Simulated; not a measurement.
# F on the O site in LaOF: how the atoms around it move

F on the O site in LaOF, a crystal with space group P4/nmm: neutral, in a supercell of 72 atoms whose total spin moment was set to 1 μB. The atoms were relaxed with PBEsol.

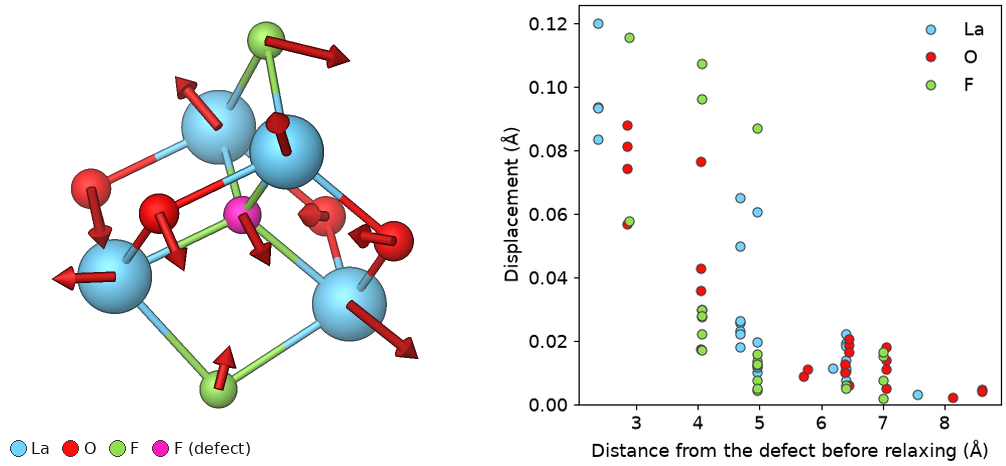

Left: the surroundings of the defect before relaxing, with arrows 13 times as long as the displacements. Right: how far each other atom moves.

The nearest neighbours of the F atom are four La. Their distance from it grows from 2.37 to 2.47 Å on average. They don't all do so alike: afterwards they lie between 2.42 and 2.49 Å away. The largest displacement of another atom is 0.12 Å; beyond 4.5 Å, half the shortest distance between a defect and its periodic image, no atom moves by more than 0.09 Å.

The run (relaxation of atoms, PBEsol, spin-polarised, La24O23F25, 72 atoms, k-mesh 1×1×1, cutoff 420 eV) took 8.3 min on 4 threads of Intel Xeon Platinum 8259CL at 2.50GHz (Skylake/Cascade Lake), shared host.
